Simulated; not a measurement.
**GaN: single-point calculation (part 1 of 2)**

The run: single-point calculation of GaN (slab, 24 atoms in the cell). Method and program: DFT PBEsol, scalar-relativistic, plane waves, PAW, no spin polarisation.

The structure derives from an entry of the Crystallography Open Database. It belongs to a series of runs on one base structure; here: (1 0 2) slab cut from the bulk. Figures and captions count atoms from 1; the log counts them from 0 in places.

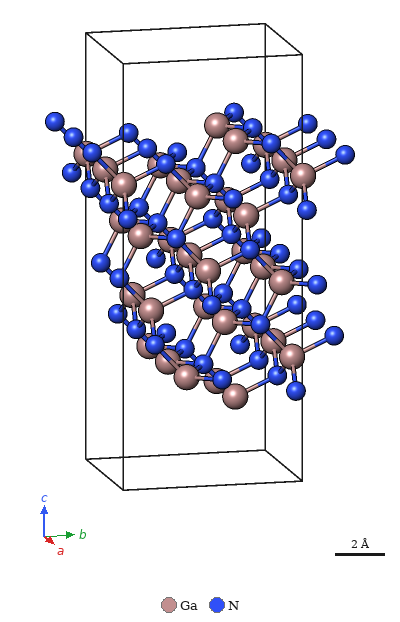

The structure as given in the input (ball-and-stick view of the 2 × 1 repeat of the cell, with the vacuum cut short, seen slightly off an axis; bonded neighbours outside the cell are drawn too). An atom can appear more than once, as a periodic image.

The input
```yaml
crystal:
  lattice:
    - [3.1825784871, 0.0, 0.0]
    - [0.0, 7.5680288758, 0.0]
    - [0.0, 0.0, 25.864823423]
  atoms:
    - { symbol: Ga, position: [0.5, 0.6772232977, 0.2899691166] }
    - { symbol: "N", position: [0.5, 0.9119947197, 0.3206266834] }
    - { symbol: Ga, position: [0.0, 0.3540682567, 0.3386446416] }
    - { symbol: "N", position: [0.5, 0.5004171992, 0.3449644459] }
    - { symbol: Ga, position: [0.0, 0.9424907362, 0.3629824041] }
    - { symbol: "N", position: [0.0, 0.1772621582, 0.3936399709] }
    - { symbol: Ga, position: [0.5, 0.6193356952, 0.4116579291] }
    - { symbol: "N", position: [0.0, 0.7656846377, 0.4179777334] }
    - { symbol: Ga, position: [0.5, 0.2077581747, 0.4359956916] }
    - { symbol: "N", position: [0.5, 0.4425295967, 0.4666532584] }
    - { symbol: Ga, position: [0.0, 0.8846031337, 0.4846712166] }
    - { symbol: "N", position: [0.5, 0.0309520762, 0.4909910209] }
    - { symbol: Ga, position: [0.0, 0.4730256132, 0.5090089791] }
    - { symbol: "N", position: [0.0, 0.7077970353, 0.5396665459] }
    - { symbol: Ga, position: [0.5, 0.1498705722, 0.5576845041] }
    - { symbol: "N", position: [0.0, 0.2962195148, 0.5640043084] }
    - { symbol: Ga, position: [0.5, 0.7382930517, 0.5820222666] }
    - { symbol: "N", position: [0.5, 0.9730644738, 0.6126798334] }
    - { symbol: Ga, position: [0.0, 0.4151380107, 0.6306977916] }
    - { symbol: "N", position: [0.5, 0.5614869533, 0.6370175959] }
    - { symbol: Ga, position: [0.0, 0.0035604902, 0.6550355541] }
    - { symbol: "N", position: [0.0, 0.2383319123, 0.6856931209] }
    - { symbol: Ga, position: [0.5, 0.6804054492, 0.7037110791] }
    - { symbol: "N", position: [0.0, 0.8267543918, 0.7100308834] }
basis:
  ecutwfc: 420
kpoints:
  mp_grid: { grid: [8, 4, 1] }
hamiltonian:
  xc: pbesol
scf:
  occupations: { method: gaussian, width: 0.05 }
output:
  forces: true
  stress: true
  eigenvalues: true
  write_density: true
  write_potential: true
  elf: true
  volumetric_format: npy
efield:
  axis: 3
  dipole_correction: true
  ramp_width: 0.04
```

Launch command:
```bash
dft run input.yaml --threads 2 --pin off --max-ram 5120MiB --backend cpu --events-out ev --progress --plain --runs-dir out
```

The program's output
```
Engine: dft, aarch64-unknown-linux-gnu
Pseudopotentials: kind: paw
Pseudopotential: Ga, paw, valence charge 13, recommended cutoff 420 eV (normal), Ga.paw
Pseudopotential: N, paw, valence charge 5, recommended cutoff 420 eV (normal), N.paw
Functional definition: PBEsol
  exchange = pbesol_x
  correlation = pbesol_c
Crystal: 24 atoms, lattice volume = 622.976 Å³
Basis set: ecut = 420 eV, 12249 PW (Γ), exchange–correlation on 48×108×360 points (8 copies of the dense FFT grid, shifted against one another)
Bands: 132, of which v1, the nominal top of the filled ones, is band 108 counted from 1 (107 counted from 0)
Symmetry: 2 space group operations
Space group: Pm (ITA 6), of the structure as read, at distance tolerance 8.5e-5 Å
k-points: 15 of 32 (time reversal used)
Non-local potential: Ga, projectors of the file, l = 0: 2, l = 1: 2, l = 2: 3, l = 3: 1
Non-local potential: N, projectors of the file, l = 0: 2, l = 1: 2, l = 2: 1
PAW form: soft (Blöchl's): semilocal exchange-correlation on the pseudo side does not see the compensation charge
PAW frozen core: Ga, regenerated for the run's functional, and the local potential with it (the file was generated under x = pbe(κ = 0.804, μ = 0.2195149727645171), c = pbe(β = 0.06672455060314922))
PAW frozen core: N, regenerated for the run's functional, and the local potential with it (the file was generated under x = pbe(κ = 0.804, μ = 0.2195149727645171), c = pbe(β = 0.06672455060314922))
PAW one-centre angular grid: Ga, 590 points (default); XC on 64 Gauss nodes
PAW one-centre angular grid: N, 110 points (default); XC on 64 Gauss nodes
Initial density: superposition of atomic densities (neutral atoms: chi_scale 0, normalization atom), corrected by the library's trained network
Initial wavefunctions: pseudopotential atomic-orbital guess
Functional: x = pbesol(κ = 0.804, μ = 0.12345679012345678), c = pbesol(β = 0.046)
SCF iter   1: F=—  HF=-49463.767824 eV  |F-HF|=—  |Δ(HF+E_count)|=         —  Δρ=8.69e-3  dr2=3.69e0  ethr=1.77e-3  p=-0.137 e·Å  D=-3.98e-2 V/Å  ΔV_dip=1.03 eV  dr2_dipole=2.31e0  V_vac-E_F(+/−)=6.03/5.01 eV  ⟨swp⟩=6.3  Hψ=7949  notcnv=0  defer=204
efield: sawtooth ramp at fractional position 0.9800 (placed from the atoms, in the widest stretch of the axis that holds none; the zero of the levels goes with the place), width 0.0400; the density the first Hamiltonian is built on has a dipole p = -0.137 e·Å; the dipole correction subtracts the counter field D = -3.98e-2 V/Å, which shifts the + side's vacuum level by +1.03 eV against the − side's; the planar-averaged density in the ramp window peaks in size at 2.6e-6 e/Å³
preconditioner: auto → LDOS  [metal: Δε(μ)=0.032 eV  Ē_g=15.559 eV  σ=0.050 eV  W_gap=0.35  n_scr=124 (ndim 8)  ℏωp=21.9 eV  f_vac=0.508  D(μ)=7.53/eV (n_scr^D=34)  β→1.0]
SCF iter   2: F=—  HF=-49463.651935 eV  |F-HF|=—  |Δ(HF+E_count)|=   1.16e-1  Δρ=9.12e-3  dr2=9.41e-1  ethr=1.71e-3  p=-0.211 e·Å  D=-6.13e-2 V/Å  ΔV_dip=1.58 eV  dr2_dipole=3.68e-1  V_vac-E_F(+/−)=6.42/4.84 eV  ⟨swp⟩=2.0  Hψ=2730  notcnv=0  defer=284
SCF iter   3: F=—  HF=-49463.559867 eV  |F-HF|=—  |Δ(HF+E_count)|=   9.21e-2  Δρ=3.40e-3  dr2=4.99e-1  ethr=4.36e-4  p=-0.176 e·Å  D=-5.10e-2 V/Å  ΔV_dip=1.32 eV  dr2_dipole=3.24e-1  V_vac-E_F(+/−)=6.26/4.94 eV  ⟨swp⟩=2.0  Hψ=2928  notcnv=0  defer=284
SCF iter   4: F=—  HF=-49463.610683 eV  |F-HF|=—  |Δ(HF+E_count)|=   5.08e-2  Δρ=6.75e-3  dr2=3.12e0  ethr=2.31e-4  p=-0.208 e·Å  D=-6.05e-2 V/Å  ΔV_dip=1.57 eV  dr2_dipole=2.19e0  V_vac-E_F(+/−)=6.32/4.76 eV  ⟨swp⟩=2.1  Hψ=2148  notcnv=0  defer=283  recentre
SCF iter   5: F=—  HF=-49463.550404 eV  |F-HF|=—  |Δ(HF+E_count)|=   6.03e-2  Δρ=1.81e-3  dr2=3.58e-1  ethr=2.31e-4  p=-0.175 e·Å  D=-5.09e-2 V/Å  ΔV_dip=1.32 eV  dr2_dipole=2.51e-1  V_vac-E_F(+/−)=6.28/4.97 eV  ⟨swp⟩=2.4  Hψ=2318  notcnv=0  defer=263
SCF iter   6: F=—  HF=-49463.545248 eV  |F-HF|=—  |Δ(HF+E_count)|=   5.16e-3  Δρ=7.11e-4  dr2=5.17e-3  ethr=1.66e-4  p=-0.184 e·Å  D=-5.35e-2 V/Å  ΔV_dip=1.38 eV  dr2_dipole=7.65e-4  V_vac-E_F(+/−)=6.31/4.93 eV  ⟨swp⟩=1.1  Hψ=1806  notcnv=0  defer=258
SCF iter   7: F=—  HF=-49463.545501 eV  |F-HF|=—  |Δ(HF+E_count)|=   2.53e-4  Δρ=5.71e-4  dr2=6.88e-3  ethr=2.39e-6  p=-0.183 e·Å  D=-5.32e-2 V/Å  ΔV_dip=1.38 eV  dr2_dipole=3.52e-3  V_vac-E_F(+/−)=6.31/4.94 eV  ⟨swp⟩=2.0  Hψ=2117  notcnv=0  defer=258
SCF iter   8: F=—  HF=-49463.545503 eV  |F-HF|=—  |Δ(HF+E_count)|=   2.46e-6  Δρ=2.86e-4  dr2=1.44e-3  ethr=2.39e-6  p=-0.182 e·Å  D=-5.29e-2 V/Å  ΔV_dip=1.37 eV  dr2_dipole=1.25e-4  V_vac-E_F(+/−)=6.31/4.94 eV  ⟨swp⟩=1.0  Hψ=1722  notcnv=0  defer=258
SCF iter   9: F=—  HF=-49463.545627 eV  |F-HF|=—  |Δ(HF+E_count)|=   1.23e-4  Δρ=1.99e-4  dr2=6.32e-4  ethr=6.69e-7  p=-0.183 e·Å  D=-5.31e-2 V/Å  ΔV_dip=1.37 eV  dr2_dipole=1.41e-4  V_vac-E_F(+/−)=6.31/4.94 eV  ⟨swp⟩=2.0  Hψ=2225  notcnv=0  defer=258
SCF iter  10: F=—  HF=-49463.545686 eV  |F-HF|=—  |Δ(HF+E_count)|=   5.97e-5  Δρ=1.32e-4  dr2=4.05e-4  ethr=2.93e-7  p=-0.183 e·Å  D=-5.32e-2 V/Å  ΔV_dip=1.38 eV  dr2_dipole=1.92e-4  V_vac-E_F(+/−)=6.31/4.94 eV  ⟨swp⟩=2.0  Hψ=2015  notcnv=0  defer=258
SCF iter  11: F=—  HF=-49463.545712 eV  |F-HF|=—  |Δ(HF+E_count)|=   2.56e-5  Δρ=5.34e-5  dr2=5.33e-5  ethr=1.88e-7  p=-0.183 e·Å  D=-5.32e-2 V/Å  ΔV_dip=1.38 eV  dr2_dipole=1.00e-5  V_vac-E_F(+/−)=6.31/4.94 eV  ⟨swp⟩=2.0  Hψ=1942  notcnv=0  defer=258
SCF iter  12: F=—  HF=-49463.545885 eV  |F-HF|=—  |Δ(HF+E_count)|=   1.73e-4  Δρ=3.56e-5  dr2=1.21e-5  ethr=2.47e-8  p=-0.183 e·Å  D=-5.32e-2 V/Å  ΔV_dip=1.38 eV  dr2_dipole=1.08e-7  V_vac-E_F(+/−)=6.31/4.94 eV  ⟨swp⟩=2.0  Hψ=2561  notcnv=0  defer=258
SCF iter  13: F=—  HF=-49463.545886 eV  |F-HF|=—  |Δ(HF+E_count)|=   5.33e-7  Δρ=1.78e-5  dr2=6.56e-6  ethr=5.61e-9  p=-0.183 e·Å  D=-5.32e-2 V/Å  ΔV_dip=1.38 eV  dr2_dipole=1.94e-6  V_vac-E_F(+/−)=6.31/4.94 eV  ⟨swp⟩=2.0  Hψ=2545  notcnv=0  defer=258
SCF iter  14: F=—  HF=-49463.545887 eV  |F-HF|=—  |Δ(HF+E_count)|=   1.28e-6  Δρ=1.34e-5  dr2=2.36e-6  ethr=3.04e-9  p=-0.183 e·Å  D=-5.32e-2 V/Å  ΔV_dip=1.38 eV  dr2_dipole=9.58e-8  V_vac-E_F(+/−)=6.31/4.94 eV  ⟨swp⟩=2.0  Hψ=1934  notcnv=0  defer=258
SCF iter  15: F=—  HF=-49463.545887 eV  |F-HF|=—  |Δ(HF+E_count)|=   1.94e-7  Δρ=7.24e-6  dr2=9.10e-7  ethr=1.09e-9  p=-0.183 e·Å  D=-5.32e-2 V/Å  ΔV_dip=1.38 eV  dr2_dipole=1.51e-7  V_vac-E_F(+/−)=6.31/4.94 eV  ⟨swp⟩=2.0  Hψ=2159  notcnv=0  defer=258
SCF iter  16: F=—  HF=-49463.545887 eV  |F-HF|=—  |Δ(HF+E_count)|=   5.66e-8  Δρ=4.53e-6  dr2=2.88e-7  ethr=4.21e-10  p=-0.183 e·Å  D=-5.32e-2 V/Å  ΔV_dip=1.38 eV  dr2_dipole=4.98e-8  V_vac-E_F(+/−)=6.31/4.94 eV  ⟨swp⟩=2.0  Hψ=2288  notcnv=0  defer=258
SCF iter  17: F=—  HF=-49463.545887 eV  |F-HF|=—  |Δ(HF+E_count)|=   1.51e-7  Δρ=3.49e-6  dr2=1.38e-7  ethr=4.63e-11  p=-0.183 e·Å  D=-5.32e-2 V/Å  ΔV_dip=1.38 eV  dr2_dipole=9.89e-9  V_vac-E_F(+/−)=6.31/4.94 eV  ⟨swp⟩=25.1  Hψ=18954  notcnv=0
SCF iter  18: F=-49463.545887 eV  HF=-49463.545887 eV  |F-HF|=1.65e-7  |Δ(HF+E_count)|=   1.08e-7  Δρ=1.81e-6  dr2=3.83e-8  ethr=4.63e-11  p=-0.183 e·Å  D=-5.32e-2 V/Å  ΔV_dip=1.38 eV  dr2_dipole=2.98e-9  V_vac-E_F(+/−)=6.31/4.94 eV  ⟨swp⟩=11.1  Hψ=15513  notcnv=0
SCF 1 converged in 18 iterations: F = -49463.545887 eV  dr2 = 3.83e-8
  greatest PAW one-centre occupation: 0.996 electrons in one spin orbital (limit 2), on the Ga atom at site 22 (counted from 0), in its partial waves of l = 2
```

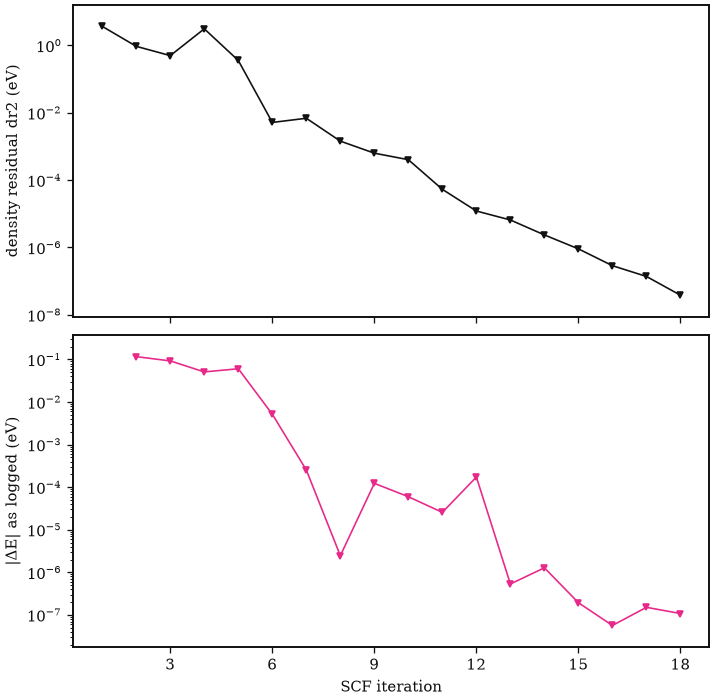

Convergence of the self-consistent field: density residual dr2 and size of the energy change against the SCF iteration. The residual comes down, with one marked jump up, by a factor of about 6, at step 4.

```
WARN: The output density's exchange-correlation potential varies sharply where the density is thin. Do not read a vacuum level from v_tot or v_xc, or from such a field of the output density. On a cell that repeats whose density bears no net charge and no dipole along the vacuum's axis use v_es (v_loc + v_h of the components); under efield.dipole_correction with no amplitude use v_es + v_field, which holds any external_charges[].barrier, or the levels of the report's work_function block, which leave it out; under a non-zero efield.amplitude the vacuum is tilted and has no level; on a cell that repeats and bears such a dipole with no correction it is tilted too, and efield.dipole_correction with no amplitude gives each side of its ramp a level where efield: is served; in a cell that repeats whose density bears a net charge (total_charge, or a fill off its count) it is curved and has none; of a slab under crystal.periodic whose density bears no net charge use v_es, which has a level on each side, short of where the two are joined; of another it falls or rises all the way out and has none; of a slab beside external_charges read slab_vacuum_level instead, which it has where they leave it neutral. The grid or the basis barely resolves most such structure, and the values can differ between equally converged runs; as a rule a tighter scf.convergence.dr2_threshold does not remove it. Where the density itself ripples (under the LDA too) a higher basis.ecutwfc lessens it. The files hold the spikes' plane waves up to the density's cutoff. Files: v_tot_of_output_density and the like, and their columns of v_z.tsv (output.write_potential); v_xc_of_output_density and the like, and their columns of v_comp_z.tsv (output.write_potential_components). Measured: with its Gaussian average of σ = 0.25 Å subtracted twice, the exchange-correlation potential is over 0.1 eV at 92 of the grid points where the equally averaged density (valence and model cores) is under 1e-3 e/Å³, and 0.195 eV at the most among them, at an averaged density of 3.0e-7 e/Å³. The input density's (outcome.potential() and, of a run that writes arrays, v_tot and v_xc) is over 0.1 eV, so measured, at 542 points of its own thin density, 0.530 eV at the most. See output.write_potential in the manual, Limitations
SCF converged after 18 iterations
Free energy (F): -49463.545887 eV
Harris-Foulkes:  -49463.545887 eV  (|F-HF|=1.65e-7)
Internal energy: -49463.530803 eV  (E = F + TS)
E sigma→0 (E₀):  -49463.538345 eV
Entropy (-TS):   -0.015084 eV (-0.629 meV/atom)
Fermi energy:    1.352765 eV
Dipole field:    D = -0.053217 V/Å  (p = -0.183216 e·Å, saw-weighted, corrected)
Work function:   Φ+ = 6.3121 eV   Φ− = 4.9357 eV
Levels:          The Fermi level and band energies are counted from a zero that moves with the ramp; work functions are not
--- Per-component energies (eV) ---
  E_band       = -1987.505103
  E_kinetic    = 2937.086063
  E_local      = -260416.209104  (includes V_loc(G=0)·N_el)
  E_nonlocal   = 5701.389464
  E_hartree    = 128306.593754
  E_xc         = -1522.691460
  E_vxc        = -1592.867748  (∫ρ·V_xc dr)
  E_paw        = -24902.044491  (= ΣΔE_a)
  E_vpaw       = -5230.661468  (= ΣTr[D̂ρ^β])
  E_aug_tail   = 0.000414  (compensation charges beyond the density's cutoff)
  E_efield     = 0.004875  (sawtooth field / dipole correction)
  E_vefield    = 0.597199  (∫n·V_field dr)
  E_ewald      = 100421.646762
  E_core_change = 10.692920  (= ΣΔE_core)
  E_smearing   = -0.015084  (= −TS)
  E_closure    = 0.000000  (closes the sum)
  Σ components = -49463.545887   (vs F -49463.545887, Δ=0.00e0)
--- Forces (eV/Å), atoms counted from 1 ---
  atom   1  Ga     0.00000000     1.72564484    -0.26238360
  atom   2  N      0.00000000    -0.53865923     0.43771151
  atom   3  Ga     0.00000000     0.13285142     1.62648905
  atom   4  N      0.00000000    -1.41369302    -0.78259904
  atom   5  Ga     0.00000000    -0.60367373    -1.57163224
  atom   6  N      0.00000000     0.53706248    -0.70934790
  atom   7  Ga     0.00000000     0.63340505     0.93433805
  atom   8  N      0.00000000    -0.45950491     0.16673340
  atom   9  Ga     0.00000000     0.06852355     0.44171188
  atom  10  N      0.00000000    -0.04765179    -0.43074278
  atom  11  Ga     0.00000000    -0.19989292     0.25564058
  atom  12  N      0.00000000     0.03511720    -0.50050227
  atom  13  Ga     0.00000000    -0.11750790     0.37548481
  atom  14  N      0.00000000    -0.03959220    -0.23322549
  atom  15  Ga     0.00000000     0.15509104     0.59715475
  atom  16  N      0.00000000     0.09114530    -0.78115883
  atom  17  Ga     0.00000000     0.25548136     0.40754177
  atom  18  N      0.00000000    -0.17129905    -0.63122549
  atom  19  Ga     0.00000000    -0.86782944     1.07156897
  atom  20  N      0.00000000    -0.26830576     0.08269713
  atom  21  Ga     0.00000000     0.57159989     1.21380932
  atom  22  N      0.00000000     0.20898156    -0.94321213
  atom  23  Ga     0.00000000     2.61212152    -0.84303381
  atom  24  N      0.00000000    -2.29943022     0.07817915
  max |Σ_I F_I| component: 1.50e-5 eV/Å
```

The PBEsol single point behind this (24 atoms in its input) took 2.9 min of wall time on 2 threads of Arm Neoverse V2, with a peak memory of 1.6 GiB. The host was shared, and the program was a development build.
